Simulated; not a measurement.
# H2BrO (doublet): from Hartree-Fock to the top rungs at distance Br1–H2 along a hydrogen transfer = 1.684 Å, cc-pVDZ

How much of the correlation energy of H2BrO (doublet) does each wave-function method recover here?

Computed with an electronic-structure code, Gaussian basis. Level: cc-pVDZ, core rule «outside noble gas», up to 15 orbitals frozen.

Plan: UHF; CCSD(T) on ROHF; CCSD(T) on UHF; BCCD(T) on ROHF; CISD; CCSDT(Q) on ROHF; CCSDT(Q) on UHF; CASSCF and MRCISD+Q, 3 electrons in 3 orbitals; CASSCF and NEVPT2, 3 electrons in 3 orbitals; CASSCF and MRCISD+Q, 15 electrons in 10 orbitals; CASSCF and NEVPT2, 15 electrons in 10 orbitals.

9 further runs of the same task are left out: 2 for a mislabelled method, 2 for a known fault of the program, 3 that didn't finish, 2 set aside as unsound or not needed.

## (1) What is computed

The geometry derives from fragments relaxed apart (PBE0/def2-TZVP) and kept rigid, so it is no stationary point. A hydrogen atom is moved between rigid fragments. No spin-orbit coupling is included. The filled d shell of Br may be among the frozen orbitals whatever the setting's name suggests; the logs give the count.

4 atoms, charge 0, spin multiplicity 2.

Atoms are counted from 1 here; the program's logs count them from 0.

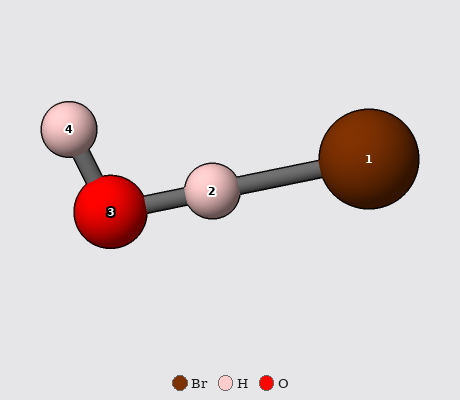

The structure; bromine brown, hydrogen pink, oxygen red; atoms are numbered from 1 in the order of the file.

Geometry (Å):

```xyz
4
charge 0, multiplicity 2
Br   -1.8735    0.2350    0.0000
H    -0.1895    0.2350    0.0000
O     0.9055    0.2350    0.0000
H     1.1574   -0.7050    0.0000
```

In the tables R marks a restricted open-shell determinant and U an unrestricted one; 'pair' is the active space of 3 electrons in 3 orbitals; 'valence' is the active space of 15 electrons in 10 orbitals; energies count from the table's Hartree-Fock row.

## (2) UHF

File in.yaml:

```yaml
crystal:
  periodic: [false, false, false]
  atoms:
    - {symbol: Br, position_ang: [-1.873465, 0.234988, 0.000000]}
    - {symbol: H, position_ang: [-0.189465, 0.234988, 0.000000]}
    - {symbol: O, position_ang: [0.905535, 0.234988, 0.000000]}
    - {symbol: H, position_ang: [1.157394, -0.704963, 0.000000]}
basis:
  gaussian: {orbitals: cc-pVDZ}
magnetization: {spin_polarized: true, initial_magnetization: 1}
hamiltonian: {xc: hf}
output: {orbitals: {seedname: orbitals}}
```

Launch:

```sh
$ dft run in.yaml --threads 1 --pin off --events-out ev --progress --plain --max-ram 2393MiB
```

Standard output:

```text
Functional definition: HF
  name "HF"
  cite "Fock, Z. Phys. 61, 126 (1930) doi:10.1007/BF01340294"
  parent pbe
  exchange = exact_x
  correlation = 0
533 factors; integrals over basis functions are off by at most 1.4e-3 eV
mean field evaluation 1: about -72062.1731 eV, gradient 2.5e1 eV
mean field evaluation 2: about -72062.1833 eV, gradient 2.5e1 eV
mean field evaluation 4: about -72064.7843 eV, gradient 2.0e0 eV
mean field evaluation 8: about -72064.8595 eV, gradient 3.4e-1 eV
mean field evaluation 16: about -72064.8636 eV, gradient 6.8e-1 eV
mean field evaluation 32: about -72063.8563 eV, gradient 1.1e1 eV
mean field evaluation 64: about -72064.5747 eV, gradient 4.8e0 eV
mean field evaluation 96: about -72064.8199 eV, gradient 5.0e-1 eV
mean field evaluation 128: about -72064.5035 eV, gradient 6.0e-1 eV
mean field -72065.17315866 eV, -2648.3462660519 hartree, gradient 1.4e-5 eV, S^2 0.789153; 5 other end points of the search recorded, 0 dependent functions left out
reference -72065.17315866 eV, -2648.3462660519 hartree; 23, 22 occupied and 28, 29 virtual orbitals, 533 factors
Total energy: -72065.17315866 eV, -2648.3462660519 hartree
```

It took 3 s on 1 thread of AMD EPYC 7R43, shared host.

From the report: ⟨S²⟩ of the determinant 0.789 (pure doublet: 0.75).

## (3) CCSD(T) on ROHF

Edit in.yaml of step 2 so:

```diff
@@ -9,4 +9,4 @@
   gaussian: {orbitals: cc-pVDZ}
-magnetization: {spin_polarized: true, initial_magnetization: 1}
-hamiltonian: {xc: hf}
-output: {orbitals: {seedname: orbitals}}
+magnetization: {spin_polarized: false, initial_magnetization: 1}
+correlation: {method: ccsd_t, electrons: outside_noble_gas}
+output: {forces: true}
```

Launched as before.

Standard output, cut to the lines that bear on the results:

```text
Functional definition: HF
  name "HF"
  cite "Fock, Z. Phys. 61, 126 (1930) doi:10.1007/BF01340294"
  parent pbe
[...]
533 factors; integrals over basis functions are off by at most 1.4e-3 eV
[...]
mean field -72064.91050063 eV, -2648.3366135473 hartree, gradient 3.8e-6 eV, S^2 0.750000; 14 other end points of the search recorded, 0 dependent functions left out
[...]
determinant -72064.91050063 eV, -2648.3366135473 hartree, with singles and doubles -72074.21849056 eV, -2648.6786758680 hartree
determinant -72064.76489498 eV, -2648.3312626383 hartree, with singles and doubles -72073.86699715 eV, -2648.6657587237 hartree
determinant -72064.72712869 eV, -2648.3298747531 hartree, with singles and doubles -72073.78864837 eV, -2648.6628794591 hartree
determinant -72064.39438344 eV, -2648.3176465907 hartree, with singles and doubles -72072.91293218 eV, -2648.6306974828 hartree
[...]
15 core orbitals not correlated: weight in the atoms' cores, before any rotation towards them, 1.000 or more for the frozen orbitals, at most 0.000 for the correlated occupied ones
reference -72064.91050063 eV, -2648.3366135473 hartree; 8, 7 occupied and 28, 29 virtual orbitals, 533 factors
second order -8.62678421 eV of doubles, -0.11132190 eV of singles
cycle   1  -9.30839558 eV  change    3.5e-6 eV  update   2.0e-6
[...]
cycle   5  -9.30839399 eV  change   -8.3e-9 eV  update   9.2e-8
perturbative correction -0.17208877 eV, -0.0063241456 hartree
[...]
Total energy: -72074.39098339 eV, -2648.6850148627 hartree
Atom 0 at    -1.873465     0.234988     0.000000 Å, force    -1.415384    -0.131399    -0.000000 eV/Å
Atom 1 at    -0.189465     0.234988     0.000000 Å, force     3.259579     0.002538    -0.000000 eV/Å
Atom 2 at     0.905535     0.234988     0.000000 Å, force    -1.475913     0.193231     0.000000 eV/Å
Atom 3 at     1.157394    -0.704963     0.000000 Å, force    -0.368282    -0.064370    -0.000000 eV/Å
Dipole moment:    -0.037867    -0.312283    -0.000000 e Å
```

Run time: 17 s. Hardware: 1 thread of AMD EPYC 7R43, shared host.

From the report: correlation -9.4805 eV; T1 0.024; largest double amplitude 0.05.

## (4) CCSD(T) on UHF

Edit in.yaml of step 3 so:

```diff
@@ -9,3 +9,3 @@
   gaussian: {orbitals: cc-pVDZ}
-magnetization: {spin_polarized: false, initial_magnetization: 1}
+magnetization: {spin_polarized: true, initial_magnetization: 1}
 correlation: {method: ccsd_t, electrons: outside_noble_gas}
```

Launched as before.

Standard output, cut to the lines that bear on the results:

```text
Functional definition: HF
  name "HF"
  cite "Fock, Z. Phys. 61, 126 (1930) doi:10.1007/BF01340294"
  parent pbe
[...]
533 factors; integrals over basis functions are off by at most 1.4e-3 eV
[...]
mean field -72065.17315866 eV, -2648.3462660519 hartree, gradient 5.8e-6 eV, S^2 0.789153; 16 other end points of the search recorded, 0 dependent functions left out
determinant -72065.17315866 eV, -2648.3462660519 hartree, with singles and doubles -72074.22724082 eV, -2648.6789974342 hartree
determinant -72064.86313492 eV, -2648.3348728898 hartree, with singles and doubles -72073.87010310 eV, -2648.6658728650 hartree
determinant -72064.82529215 eV, -2648.3334821933 hartree, with singles and doubles -72073.79275240 eV, -2648.6630302795 hartree
determinant -72064.51565365 eV, -2648.3221031886 hartree, with singles and doubles -72072.92252129 eV, -2648.6310498759 hartree
[...]
15 core orbitals not correlated: weight in the atoms' cores, before any rotation towards them, 1.000 or more for the frozen orbitals, at most 0.000 for the correlated occupied ones
reference -72065.17315866 eV, -2648.3462660519 hartree; 8, 7 occupied and 28, 29 virtual orbitals, 533 factors
second order -8.39261368 eV of doubles, -0.00000000 eV of singles
cycle   1  -9.05443964 eV  change    7.3e-6 eV  update   2.7e-6
[...]
cycle   4  -9.05443718 eV  change   -8.1e-7 eV  update   2.5e-7
perturbative correction -0.16474214 eV, -0.0060541621 hartree
[...]
Total energy: -72074.39233799 eV, -2648.6850646433 hartree
Atom 0 at    -1.873465     0.234988     0.000000 Å, force    -1.422325    -0.129944    -0.000000 eV/Å
Atom 1 at    -0.189465     0.234988     0.000000 Å, force     3.276792    -0.000953    -0.000000 eV/Å
Atom 2 at     0.905535     0.234988     0.000000 Å, force    -1.486024     0.193780     0.000000 eV/Å
Atom 3 at     1.157394    -0.704963     0.000000 Å, force    -0.368443    -0.062884     0.000000 eV/Å
Dipole moment:    -0.038740    -0.312414     0.000000 e Å
```

Wall time 20 s (1 thread of AMD EPYC 7R43, shared host).

From the report: ⟨S²⟩ of the determinant 0.789 (pure doublet: 0.75); correlation -9.2192 eV; T1 0.015; largest double amplitude 0.05.

## (5) BCCD(T) on ROHF

Edit in.yaml of step 4 so:

```diff
@@ -9,4 +9,3 @@
   gaussian: {orbitals: cc-pVDZ}
-magnetization: {spin_polarized: true, initial_magnetization: 1}
-correlation: {method: ccsd_t, electrons: outside_noble_gas}
-output: {forces: true}
+magnetization: {spin_polarized: false, initial_magnetization: 1}
+correlation: {method: bccd_t, electrons: outside_noble_gas}
```

Launched as before.

Standard output, cut to the lines that bear on the results:

```text
Functional definition: HF
  name "HF"
  cite "Fock, Z. Phys. 61, 126 (1930) doi:10.1007/BF01340294"
  parent pbe
[...]
533 factors; integrals over basis functions are off by at most 1.4e-3 eV
[...]
mean field -72064.91050063 eV, -2648.3366135473 hartree, gradient 3.8e-6 eV, S^2 0.750000; 14 other end points of the search recorded, 0 dependent functions left out
[...]
determinant -72064.91050063 eV, -2648.3366135473 hartree, with singles and doubles -72074.21849056 eV, -2648.6786758680 hartree
determinant -72064.76489498 eV, -2648.3312626383 hartree, with singles and doubles -72073.86699715 eV, -2648.6657587237 hartree
determinant -72064.72712869 eV, -2648.3298747531 hartree, with singles and doubles -72073.78864837 eV, -2648.6628794591 hartree
determinant -72064.39438344 eV, -2648.3176465907 hartree, with singles and doubles -72072.91293218 eV, -2648.6306974828 hartree
determinant -72064.91050063 eV, -2648.3366135473 hartree, with singles and doubles -72074.21889972 eV, -2648.6786909045 hartree
determinant -72064.76489498 eV, -2648.3312626383 hartree, with singles and doubles -72073.87957691 eV, -2648.6662210213 hartree
determinant -72064.72712869 eV, -2648.3298747531 hartree, with singles and doubles -72073.78849369 eV, -2648.6628737748 hartree
15 core orbitals not correlated: weight in the atoms' cores, before any rotation towards them, 1.000 or more for the frozen orbitals, at most 0.000 for the correlated occupied ones
reference -72064.91050063 eV, -2648.3366135473 hartree; 8, 7 occupied and 28, 29 virtual orbitals, 533 factors
second order -8.62678421 eV of doubles, -0.11132190 eV of singles
cycle   1  -9.30490241 eV  change    3.5e-3 eV  update   1.0e-2
[...]
cycle  10  -9.30350018 eV  change    6.1e-6 eV  update   1.8e-5
perturbative correction -0.17753347 eV, -0.0065242346 hartree
Total energy: -72074.39153427 eV, -2648.6850351074 hartree
```

Run time: 14 s. Hardware: 1 thread of AMD EPYC 7R43, shared host.

From the report: correlation -9.4810 eV; largest double amplitude 0.05.

## (6) CISD

Edit in.yaml of step 5 so:

```diff
@@ -10,2 +10,2 @@
 magnetization: {spin_polarized: false, initial_magnetization: 1}
-correlation: {method: bccd_t, electrons: outside_noble_gas}
+correlation: {active_space: {ras: {orbitals: [7, 1, 28], electrons: 15, max_holes: 2, max_particles: 2}, fixed_orbitals: true}}
```

Same command.

Standard output, cut to the lines that bear on the results:

```text
Functional definition: HF
  name "HF"
  cite "Fock, Z. Phys. 61, 126 (1930) doi:10.1007/BF01340294"
  parent pbe
[...]
533 factors; integrals over basis functions are off by at most 1.4e-3 eV
[...]
mean field -72064.91050063 eV, -2648.3366135473 hartree, gradient 3.8e-6 eV, S^2 0.750000; 12 other end points of the search recorded, 0 dependent functions left out
reference -72064.91050063 eV, -2648.3366135473 hartree; 23, 22 occupied and 28, 29 virtual orbitals, 533 factors
state -72073.43797331 eV, -2648.6499923882 hartree
Total energy: -72073.43797331 eV, -2648.6499923882 hartree
```

Wall time 9 s (1 thread of AMD EPYC 7R43, shared host).

From the report: 51,462 determinants.

## (7) CCSDT(Q) on ROHF

Edit in.yaml of step 6 so:

```diff
@@ -10,2 +10,2 @@
 magnetization: {spin_polarized: false, initial_magnetization: 1}
-correlation: {active_space: {ras: {orbitals: [7, 1, 28], electrons: 15, max_holes: 2, max_particles: 2}, fixed_orbitals: true}}
+correlation: {method: ccsdt_q, electrons: outside_noble_gas}
```

The command is unchanged.

Standard output, cut to the lines that bear on the results:

```text
Functional definition: HF
  name "HF"
  cite "Fock, Z. Phys. 61, 126 (1930) doi:10.1007/BF01340294"
  parent pbe
[...]
919 factors; integrals over basis functions are off by at most 2.1e-7 eV
[...]
mean field -72064.91055883 eV, -2648.3366156860 hartree, gradient 4.7e-6 eV, S^2 0.750000; 14 other end points of the search recorded, 0 dependent functions left out
[...]
determinant -72064.91055883 eV, -2648.3366156860 hartree, with singles and doubles -72074.21855127 eV, -2648.6786780992 hartree
determinant -72064.76494685 eV, -2648.3312645446 hartree, with singles and doubles -72073.86705209 eV, -2648.6657607426 hartree
determinant -72064.72718046 eV, -2648.3298766555 hartree, with singles and doubles -72073.78870327 eV, -2648.6628814766 hartree
determinant -72064.39443174 eV, -2648.3176483656 hartree, with singles and doubles -72072.91298446 eV, -2648.6306994040 hartree
determinant -72064.91055883 eV, -2648.3366156860 hartree, with singles and doubles -72074.21896067 eV, -2648.6786931445 hartree
determinant -72064.76494685 eV, -2648.3312645446 hartree, with singles and doubles -72073.87963145 eV, -2648.6662230255 hartree
determinant -72064.72718046 eV, -2648.3298766555 hartree, with singles and doubles -72073.78854839 eV, -2648.6628757850 hartree
[...]
15 core orbitals not correlated: weight in the atoms' cores, before any rotation towards them, 1.000 or more for the frozen orbitals, at most 0.000 for the correlated occupied ones
reference -72064.91055883 eV, -2648.3366156860 hartree; 8, 7 occupied and 28, 29 virtual orbitals, 919 factors
second order -8.62680900 eV of doubles, -0.11132223 eV of singles
cycle   1  -9.03942887 eV  change   -3.0e-1 eV  update   7.2e-2
[...]
cycle  20  -9.49332239 eV  change   -3.3e-7 eV  update   8.8e-7
perturbative correction -0.02298779 eV, -0.0008447857 hartree
Total energy: -72074.42686901 eV, -2648.6863336348 hartree
```

Wall time 67 s (1 thread of AMD EPYC 7R43, shared host); peak memory 0.79 GiB.

From the report: correlation -9.5163 eV; T1 0.025; largest double amplitude 0.06.

## (8) CCSDT(Q) on UHF

Edit in.yaml of step 7 so:

```diff
@@ -9,3 +9,3 @@
   gaussian: {orbitals: cc-pVDZ}
-magnetization: {spin_polarized: false, initial_magnetization: 1}
+magnetization: {spin_polarized: true, initial_magnetization: 1}
 correlation: {method: ccsdt_q, electrons: outside_noble_gas}
```

Same command.

Standard output, cut to the lines that bear on the results:

```text
Functional definition: HF
  name "HF"
  cite "Fock, Z. Phys. 61, 126 (1930) doi:10.1007/BF01340294"
  parent pbe
[...]
919 factors; integrals over basis functions are off by at most 2.1e-7 eV
[...]
mean field -72065.17321829 eV, -2648.3462682434 hartree, gradient 2.2e-6 eV, S^2 0.789153; 15 other end points of the search recorded, 0 dependent functions left out
determinant -72065.17321829 eV, -2648.3462682434 hartree, with singles and doubles -72074.22730195 eV, -2648.6789996808 hartree
determinant -72064.86318701 eV, -2648.3348748040 hartree, with singles and doubles -72073.87015781 eV, -2648.6658748758 hartree
determinant -72064.82534425 eV, -2648.3334841080 hartree, with singles and doubles -72073.79280718 eV, -2648.6630322925 hartree
determinant -72064.51570174 eV, -2648.3221049557 hartree, with singles and doubles -72072.92257518 eV, -2648.6310518562 hartree
determinant -72065.17321829 eV, -2648.3462682434 hartree, with singles and doubles -72074.22766644 eV, -2648.6790130754 hartree
determinant -72064.86318701 eV, -2648.3348748040 hartree, with singles and doubles -72073.88300765 eV, -2648.6663470985 hartree
determinant -72064.82534425 eV, -2648.3334841080 hartree, with singles and doubles -72073.79281189 eV, -2648.6630324655 hartree
15 core orbitals not correlated: weight in the atoms' cores, before any rotation towards them, 1.000 or more for the frozen orbitals, at most 0.000 for the correlated occupied ones
reference -72065.17321829 eV, -2648.3462682434 hartree; 8, 7 occupied and 28, 29 virtual orbitals, 919 factors
second order -8.39263537 eV of doubles, -0.00000000 eV of singles
cycle   1  -8.78083913 eV  change   -3.9e-1 eV  update   6.8e-2
[...]
cycle  20  -9.23261104 eV  change    3.1e-7 eV  update   1.6e-6
perturbative correction -0.02243691 eV, -0.0008245413 hartree
Total energy: -72074.42826624 eV, -2648.6863849824 hartree
```

Run time: 61 s. Hardware: 1 thread of AMD EPYC 7R43, shared host; peak memory 0.57 GiB.

From the report: ⟨S²⟩ of the determinant 0.789 (pure doublet: 0.75); correlation -9.2550 eV; T1 0.015; largest double amplitude 0.06.

## (9) CASSCF and MRCISD+Q, 3 electrons in 3 orbitals

Edit in.yaml of step 8 so:

```diff
@@ -9,3 +9,3 @@
   gaussian: {orbitals: cc-pVDZ}
-magnetization: {spin_polarized: true, initial_magnetization: 1}
-correlation: {method: ccsdt_q, electrons: outside_noble_gas}
+magnetization: {spin_polarized: false, initial_magnetization: 1}
+correlation: {method: fic_mrcisd_q, electrons: outside_noble_gas, active_space: {window: {electrons: 3, orbitals: 3}}}
```

Same command.

Standard output, cut to the lines that bear on the results:

```text
Functional definition: HF
  name "HF"
  cite "Fock, Z. Phys. 61, 126 (1930) doi:10.1007/BF01340294"
  parent pbe
[...]
533 factors; integrals over basis functions are off by at most 1.4e-3 eV
[...]
mean field -72064.91050063 eV, -2648.3366135473 hartree, gradient 3.8e-6 eV, S^2 0.750000; 12 other end points of the search recorded, 0 dependent functions left out
reference -72064.91050063 eV, -2648.3366135473 hartree; 23, 22 occupied and 28, 29 virtual orbitals, 533 factors
state -72065.72473964 eV, -2648.3665362789 hartree
contracted CI cycle   1: correlation 0.00000000 eV, 0.0000000000 hartree, residual 2.86e1 eV
contracted CI cycle   2: correlation -7.67868537 eV, -0.2821864827 hartree, residual 4.13e0 eV
contracted CI cycle   3: correlation -7.85992196 eV, -0.2888468044 hartree, residual 9.28e-1 eV
[...]
contracted CI cycle   4: correlation -7.39971687 eV, -0.2719345792 hartree, residual 4.02e-1 eV
contracted CI cycle   5: correlation -7.40422969 eV, -0.2721004224 hartree, residual 3.17e-1 eV
contracted CI cycle   6: correlation -7.40641256 eV, -0.2721806412 hartree, residual 1.56e-1 eV
contracted CI cycle   7: correlation -7.40676967 eV, -0.2721937648 hartree, residual 5.37e-2 eV
contracted CI cycle   8: correlation -7.40680970 eV, -0.2721952358 hartree, residual 1.92e-2 eV
contracted CI cycle   9: correlation -7.40681514 eV, -0.2721954358 hartree, residual 7.63e-3 eV
contracted CI cycle  10: correlation -7.40681593 eV, -0.2721954650 hartree, residual 3.09e-3 eV
contracted CI cycle  11: correlation -7.40681607 eV, -0.2721954702 hartree, residual 1.26e-3 eV
state -72064.99974591 eV, -2648.3398932508 hartree; corrected -72073.10603561 eV, -2648.6377939026 hartree
state -72065.72473964 eV, -2648.3665362789 hartree; corrected -72074.31587370 eV, -2648.6822546326 hartree
Total energy: -72074.31587370 eV, -2648.6822546326 hartree
```

It took 9.5 s on 1 thread of AMD EPYC 7R43, shared host.

From the report: 9 determinants; active occupations 1.96, 1.00, 0.04.

## (10) CASSCF and NEVPT2, 3 electrons in 3 orbitals

Edit in.yaml of step 9 so:

```diff
@@ -10,2 +10,2 @@
 magnetization: {spin_polarized: false, initial_magnetization: 1}
-correlation: {method: fic_mrcisd_q, electrons: outside_noble_gas, active_space: {window: {electrons: 3, orbitals: 3}}}
+correlation: {method: sc_nevpt2, electrons: outside_noble_gas, active_space: {window: {electrons: 3, orbitals: 3}}}
```

The command is unchanged.

Standard output, cut to the lines that bear on the results:

```text
Functional definition: HF
  name "HF"
  cite "Fock, Z. Phys. 61, 126 (1930) doi:10.1007/BF01340294"
  parent pbe
[...]
533 factors; integrals over basis functions are off by at most 1.4e-3 eV
[...]
mean field -72064.91050063 eV, -2648.3366135473 hartree, gradient 3.8e-6 eV, S^2 0.750000; 12 other end points of the search recorded, 0 dependent functions left out
reference -72064.91050063 eV, -2648.3366135473 hartree; 23, 22 occupied and 28, 29 virtual orbitals, 533 factors
state -72065.72473964 eV, -2648.3665362789 hartree
state -72065.72473964 eV, -2648.3665362789 hartree; corrected -72073.64298339 eV, -2648.6575263698 hartree
state -72065.07895220 eV, -2648.3428040283 hartree
state -72065.07895220 eV, -2648.3428040283 hartree; corrected -72073.63634683 eV, -2648.6572824806 hartree
state -72065.72473964 eV, -2648.3665362789 hartree; corrected -72073.64298339 eV, -2648.6575263698 hartree
state -72064.99974591 eV, -2648.3398932508 hartree
state -72064.99974591 eV, -2648.3398932508 hartree; corrected -72072.29775303 eV, -2648.6080900658 hartree
state -72065.72473964 eV, -2648.3665362789 hartree; corrected -72073.64298339 eV, -2648.6575263698 hartree
Total energy: -72073.64298339 eV, -2648.6575263698 hartree
```

It took 8 s on 1 thread of AMD EPYC 7R43, shared host.

From the report: 9 determinants; active occupations 1.96, 1.00, 0.04.

(Continued in part 2 of 2.)
